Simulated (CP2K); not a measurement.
# C3H6 (propene) at PM3

Aim: the vertical ionisation energy of C3H6 (propene) at PM3, from 2 runs. 

Program for the calculation: CP2K 2026.2.

2 further runs of the same task are left out: 2 set aside as unsound or not needed.

**What was measured.**

From NIST CCCBDB, for the gas: dipole moment 0.36 D.

The runs below are set against these values where they give the same quantity.

## Step 1: The structure to begin with

C3H6: 9 atoms, total charge 0, spin state singlet. As SMILES, `C=CC`. The coordinates come from a PBE0-D4/def2-TZVP relaxation.

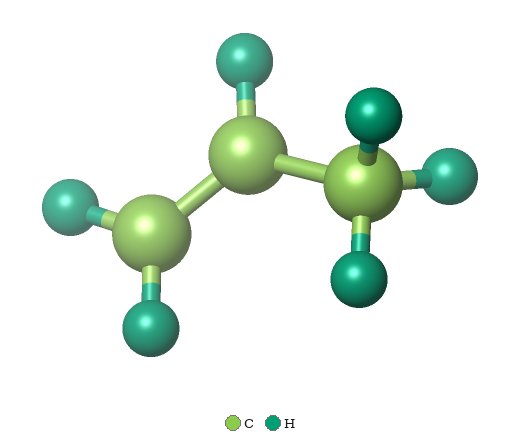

Viewed from a chosen angle; carbon green, hydrogen teal.

## Step 2: The energy at PM3

Input file molecule.inp:

```
&GLOBAL
  PROJECT_NAME molecule
  RUN_TYPE ENERGY
  PRINT_LEVEL MEDIUM
&END

&FORCE_EVAL
  METHOD QUICKSTEP
  &DFT
    &QS
      METHOD PM3
      EPS_DEFAULT 1.0E-10
      &SE
        &COULOMB
          CUTOFF [angstrom] 50
          RC_RANGE [angstrom] 0
        &END
        &EXCHANGE
          CUTOFF [angstrom] 50
          RC_RANGE [angstrom] 0
        &END
      &END
    &END
    &POISSON
      PERIODIC NONE
      POISSON_SOLVER ANALYTIC
    &END
    &SCF
      SCF_GUESS ATOMIC
      EPS_SCF 1.0E-06
      MAX_SCF 80
      &DIAGONALIZATION
        ALGORITHM STANDARD
      &END
      &MIXING
        METHOD DIRECT_P_MIXING
        ALPHA 0.4
      &END
    &END
    &PRINT
      &MOMENTS
        PERIODIC F
        REFERENCE COM
        MAX_MOMENT 1
      &END
      &MO ON
        ENERGIES T
        OCCUPATION_NUMBERS T
        NDIGITS 6
        &EACH
          QS_SCF 0
        &END
        ADD_LAST NUMERIC
      &END
      &HIRSHFELD OFF
      &END
    &END
  &END
  &SUBSYS
    &CELL
      ABC 11.4 10.6 10.8
      PERIODIC NONE
    &END
    &COORD
      UNIT bohr
      C     -2.1342567     1.0470972    -1.0964191
      C      0.2978208     0.5032341    -0.8454635
      C      1.4076570    -1.0272551     1.2404162
      H     -3.5239613     0.3830475     0.2596484
      H     -2.8260854     2.1728071    -2.6611123
      H      1.6194953     1.2122593    -2.2531205
      H      2.3840785    -2.6934266     0.4994546
      H      2.8164478     0.0631169     2.2918598
      H     -0.0413850    -1.6612582     2.5649253
    &END
    &TOPOLOGY
      &CENTER_COORDINATES
      &END
    &END
  &END
&END
```

Started as:

```sh
$ OMP_NUM_THREADS=1 cp2k.psmp -i molecule.inp -o molecule.out
```

Log, shortened:

```text
CP2K| version string:                                       CP2K version 2026.2
[...]
 GLOBAL| Method name                                                        CP2K
[...]
 GLOBAL| Run type                                                         ENERGY
[...]
                             - Atoms:                                          9
[...]
                             - Spherical basis functions:                     18
[...]
 Number of electrons:                                                         18
[...]
     1 P_Mix/Diag. 0.40E+00    0.0     0.69452855       -10.9257605394 -1.09E+01
[...]
    14 DIIS/Diag.  0.19E-06    0.0     0.00000036       -16.4498746015 -4.33E-12
  *** SCF run converged in    14 steps ***
  Core-core repulsion energy [eV]:                            913.27172228581048
  Core Hamiltonian energy [eV]:                              -657.10145449973095
  Two-electron integral energy [eV]:                        -1407.58823991875238
  Electronic energy [eV]:                                   -1360.89557445910691
  Total energy [eV]:                                         -447.62385217329660
  Atomic reference energy [eV]:                               447.91728883944955
  Heat of formation [kcal/mol]:                                 6.76681081158707
[...]
 SE_DIPOLE| Moment [Debye]         -0.19221722       0.09202395      -0.09539525
 SE_DIPOLE| Derivative [a.u.]       0.00000000       0.00000000       0.00000000
 ENERGY| Total FORCE_EVAL ( QS ) energy [hartree]            -16.449874601487654
[...]
```

It took 0.24 s on 1 thread of Arm Neoverse V1, shared host.

## Step 3: The doublet cation, same level

Input file calc.inp:

```
&GLOBAL
  PROJECT_NAME calc
  RUN_TYPE ENERGY
  PRINT_LEVEL MEDIUM
&END GLOBAL

&FORCE_EVAL
  METHOD Quickstep
  &DFT
    CHARGE 1
    MULTIPLICITY 2
    UKS T
    &QS
      METHOD PM3
      EPS_DEFAULT 1.0E-10
      &SE
        &COULOMB
          CUTOFF [angstrom] 50
          RC_RANGE [angstrom] 0
        &END COULOMB
        &EXCHANGE
          CUTOFF [angstrom] 50
          RC_RANGE [angstrom] 0
        &END EXCHANGE
      &END SE
    &END QS
    &POISSON
      PERIODIC NONE
      POISSON_SOLVER ANALYTIC
    &END POISSON
    &SCF
      SCF_GUESS ATOMIC
      EPS_SCF 1.0E-06
      MAX_SCF 80
      &DIAGONALIZATION
        ALGORITHM STANDARD
      &END DIAGONALIZATION
      &MIXING
        METHOD DIRECT_P_MIXING
        ALPHA 0.4
      &END MIXING
    &END SCF
    &PRINT
      &MOMENTS
        PERIODIC F
        REFERENCE COM
        MAX_MOMENT 1
      &END MOMENTS
      &MO ON
        ENERGIES T
        OCCUPATION_NUMBERS T
        NDIGITS 6
        &EACH
          QS_SCF 0
        &END EACH
        ADD_LAST NUMERIC
      &END MO
      &HIRSHFELD OFF
      &END HIRSHFELD
    &END PRINT
  &END DFT
  &SUBSYS
    &CELL
      ABC 11.4 10.6 10.8
      PERIODIC NONE
    &END CELL
    &COORD
      UNIT bohr
      C     -2.1342567     1.0470972    -1.0964191
      C      0.2978208     0.5032341    -0.8454635
      C      1.4076570    -1.0272551     1.2404162
      H     -3.5239613     0.3830475     0.2596484
      H     -2.8260854     2.1728071    -2.6611123
      H      1.6194953     1.2122593    -2.2531205
      H      2.3840785    -2.6934266     0.4994546
      H      2.8164478     0.0631169     2.2918598
      H     -0.0413850    -1.6612582     2.5649253
    &END COORD
    &TOPOLOGY
      &CENTER_COORDINATES
      &END CENTER_COORDINATES
    &END TOPOLOGY
  &END SUBSYS
&END FORCE_EVAL
```

Started as:

```sh
$ OMP_NUM_THREADS=1 cp2k.psmp -i calc.inp -o calc.out
```

Log, shortened:

```text
CP2K| version string:                                       CP2K version 2026.2
[...]
 GLOBAL| Method name                                                        CP2K
[...]
 GLOBAL| Run type                                                         ENERGY
[...]
                             - Atoms:                                          9
[...]
                             - Spherical basis functions:                     18
[...]
 Number of electrons:                                                          9
[...]
     1 P_Mix/Diag. 0.40E+00    0.0     0.34711924       -10.5384739105 -1.05E+01
[...]
    17 DIIS/Diag.  0.29E-06    0.0     0.00000084       -16.0842309588 -3.28E-11
  *** SCF run converged in    17 steps ***
  Core-core repulsion energy [eV]:                            913.27172228581048
  Core Hamiltonian energy [eV]:                              -628.70408854375114
  Two-electron integral energy [eV]:                        -1444.48363279651585
  Electronic energy [eV]:                                   -1350.94590494200907
  Total energy [eV]:                                         -437.67418265619858
  Atomic reference energy [eV]:                               447.91728883944955
  Heat of formation [kcal/mol]:                               236.21165880108535
[...]
 SE_DIPOLE| Moment [Debye]          0.64525036      -0.65110158       0.84582882
 SE_DIPOLE| Derivative [a.u.]       0.00000000       0.00000000       0.00000000
 ENERGY| Total FORCE_EVAL ( QS ) energy [hartree]            -16.084230958755359
[...]
```

It took 0.26 s on 1 thread of Arm Neoverse V1, shared host.

## Step 4: Results

At PM3:

| quantity | value |
| --- | --- |
| singlet C3H6: total energy | -16.44987 Eh |
| singlet C3H6: dipole moment | 0.23 D |
| singlet C3H6: HOMO energy | -10.14 eV |
| singlet C3H6: heat of formation | 6.8 kcal/mol |
| doublet cation: total energy | -16.08423 Eh |
| doublet cation: HOMO energy (highest over α and β) | -17.94 eV |
| doublet cation: heat of formation | 236.2 kcal/mol |
| vertical ionisation energy (to the doublet cation) | 9.950 eV |

What this shows: Removing an electron at fixed nuclei costs 9.95 eV (229 kcal/mol). Experiment gives 0.36 D for the dipole moment (NIST CCCBDB), so the computed value is 0.13 D (35 %) too low.
